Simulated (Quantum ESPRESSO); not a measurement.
# CrClO: magnetism against biaxial strain, part 2 of 2

Aim: follow moments and order energies of CrClO with biaxial strain.

Quantum ESPRESSO 7.5; PBE with U = 3.5 eV on Cr d (ortho-atomic projectors); plane waves with GBRV 1.5 PBE potentials, no spin-orbit coupling.

So far, absolute magnetization (μB): step 2 (biaxial 0.96, ferro ++) 6.31; step 3 (biaxial 0.96, antiferro +-) 6.29.

## Step 5: Biaxial 1.04, ferro ++

Input file pw.in:

```
&CONTROL
  calculation = 'scf'
  prefix = 'pwscf'
  outdir = './tmp'
  pseudo_dir = './pseudo'
  disk_io = 'nowf'
  tprnfor = .true.
  tstress = .true.
/
&SYSTEM
  ibrav = 0
  celldm(1) = 8
  nat = 6
  ntyp = 3
  ecutwfc = 40
  ecutrho = 280
  nbnd = 40
  occupations = 'smearing'
  smearing = 'fd'
  degauss = 0.00367493
  nspin = 2
  starting_magnetization(1) = 0.2143
  starting_magnetization(2) = 0
  starting_magnetization(3) = 0
/
&ELECTRONS
  conv_thr = 1.2d-08
  electron_maxstep = 150
  mixing_beta = 0.3
/
ATOMIC_SPECIES
Cr     51.9961 cr_pbe_v1.5.uspp.F.UPF
Cl     35.4500 cl_pbe_v1.4.uspp.F.UPF
O      15.9990 o_pbe_v1.2.uspp.F.UPF
CELL_PARAMETERS alat
   0.7836880010239    0.0000000000000    0.0000000000000
   0.0000000000000    0.9498762604351    0.0000000000000
   0.0000000000000    0.0000000000000    1.8784965310651
ATOMIC_POSITIONS crystal
Cr      0.0000000000    0.0000000000    0.1060403200
Cr      0.5000000000    0.5000000000    0.8939596800
Cl      0.0000000000    0.5000000000    0.6814219400
Cl      0.5000000000    0.0000000000    0.3185780600
O       0.5000000000    0.0000000000    0.9478179000
O       0.0000000000    0.5000000000    0.0521821000
K_POINTS automatic
6 6 6 0 0 0
HUBBARD {ortho-atomic}
U Cr-3d 3.5000
```

Run with:

```bash
> OMP_NUM_THREADS=1 mpirun -n 2 pw.x -nk 2 -in pw.in > pw.out
```

The log of the run:

```text
     [... lines left out ...]
Program PWSCF v.7.5 starts
     [... lines left out ...]
     number of atoms/cell      =            6
     [... lines left out ...]
     number of electrons       =        54.00
     number of Kohn-Sham states=           40
     kinetic-energy cutoff     =      40.0000  Ry
     charge density cutoff     =     280.0000  Ry
     scf convergence threshold =      1.2E-08
     [... lines left out ...]
      8 Sym. Ops., with inversion, found ( 4 have fractional translation)
     [... lines left out ...]
     number of k points=    64  Fermi-Dirac smearing, width (Ry)=  0.0037
     [... lines left out ...]
     iteration # 13     ecut=    40.00 Ry     beta= 0.30
     [... lines left out ...]
     Magnetic moment per site  (integrated on atomic sphere of radius R)
     atom   1 (R=0.200)  charge= 11.0288  magn=  2.6170
     atom   2 (R=0.200)  charge= 11.0288  magn=  2.6170
     atom   3 (R=0.231)  charge=  5.1691  magn= -0.0448
     atom   4 (R=0.231)  charge=  5.1691  magn= -0.0448
     atom   5 (R=0.200)  charge=  5.6175  magn= -0.0862
     atom   6 (R=0.200)  charge=  5.6175  magn= -0.0862
     [... lines left out ...]
     Tr[ns(  1)] (up, down, total) =   3.62734  0.49800  4.12534
     [... lines left out ...]
     Tr[ns(  2)] (up, down, total) =   3.62734  0.49800  4.12534
     [... lines left out ...]
     the Fermi energy is     5.5818 ev
!    total energy              =    -482.32008435 Ry
     estimated scf accuracy    <          6.1E-09 Ry
     smearing contrib. (-TS)   =      -0.00000000 Ry
     [... lines left out ...]
     total magnetization       =     6.00 Bohr mag/cell
     absolute magnetization    =     6.68 Bohr mag/cell
     convergence has been achieved in  13 iterations
     [... lines left out ...]
     Total force =     0.013866     Total SCF correction =     0.000112
     [... lines left out ...]
          total   stress  (Ry/bohr**3)                   (kbar)     P=      -35.19
     [... lines left out ...]
```

The job ended after 75 s (2 MPI ranks of AMD EPYC 9R45, shared host; peak memory 0.66 GiB; 2.5 min of CPU time).

Numbers from this step:

- smearing term TS: 1.81e-9 eV
- pressure: -3.519 GPa
- magnetization: 6 μB
- absolute magnetization: 6.683 μB
- final state: ferromagnetic
- largest moment: 2.617 μB

## Step 6: All points

The runs not shown differ from these in the moved quantity alone.

States, by row:

```
biaxial       ferro ++       antiferro +-  no spin polarisation
   0.96  ferromagnetic  antiferromagnetic          non-magnetic
   0.98  ferromagnetic  antiferromagnetic          non-magnetic
      1  ferromagnetic  antiferromagnetic          non-magnetic
   1.02  ferromagnetic  antiferromagnetic          non-magnetic
   1.04  ferromagnetic  antiferromagnetic          non-magnetic
```

Largest site moment against biaxial:

```
biaxial (factor)  ferro ++ (μB)  antiferro +- (μB)
          0.9600           2.41               2.38
          0.9800           2.46               2.43
          1.0000           2.51               2.49
          1.0200           2.56               2.54
          1.0400           2.62               2.60
```

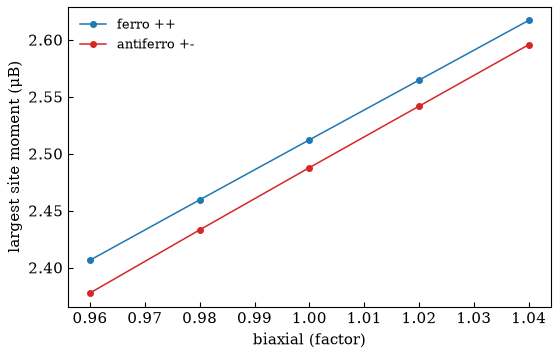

Largest site moment against biaxial.

The energy less that of the parallel start by biaxial; values in meV a seeded atom:

```
biaxial (factor)  antiferro +-  no spin polarisation
          0.9600          16.1                  2854
          0.9800          13.9                  2941
          1.0000          12.4                  3015
          1.0200          11.1                  3078
          1.0400          10.1                  3133
```

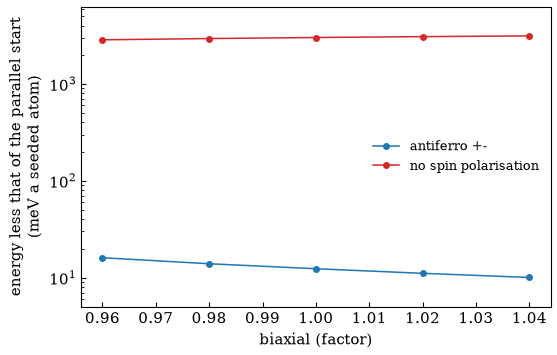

Energy less that of the parallel start against biaxial.

Energy over the lowest against biaxial; values in meV an atom:

```
biaxial (factor)  ferro ++  antiferro +-  no spin polarisation
          0.9600       109           114                  1060
          0.9800      44.9          49.6                  1025
          1.0000      10.0          14.1                  1015
          1.0200         0          3.70                  1026
          1.0400      11.1          14.5                  1055
```

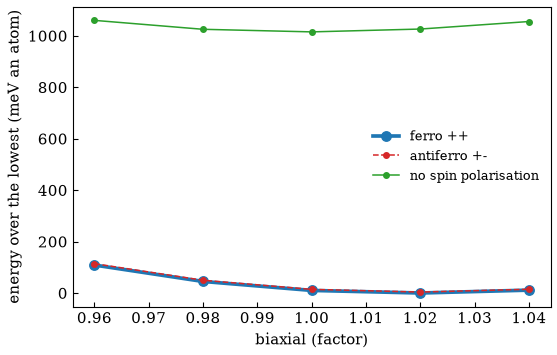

Energy over the lowest against biaxial.

## Step 7: What came out

| Item | Value |
| --- | --- |
| moment, parallel start | 2.41 to 2.62 μB |
| states met from these starts | antiferromagnetic and ferromagnetic |

**Reading.** The moment of the parallel start goes from 2.41 μB at 0.96 to 2.62 μB at 1.04. The net moment of the cell goes from 6 to 6 μB. The radius of the spheres follows the nearest distance, so part of the change of the site moments is the spheres'. The largest moment of the start antiferro +- lies between 2.38 and 2.60 μB. The start antiferro +- lies over the parallel one at every finished point, by 10.1 to 16.1 meV a seeded atom.

[Logs and program files are shortened in this print: banners, set-up blocks, solver, clock and traceback lines can be left out without a mark of their own.]

[Logs are printed without paths, hosts, clocks, repeated set-up lines and the standing remarks that a program may print on its own settings, such as how far it seeks lower states.]

[Hosts, paths, dates, database ids (printed as entryN), source tags and the programs' standing remarks are cut or masked in the printed files.]

[Where a cell is said to come from a database of computed structures, the database is the Materials Project.]
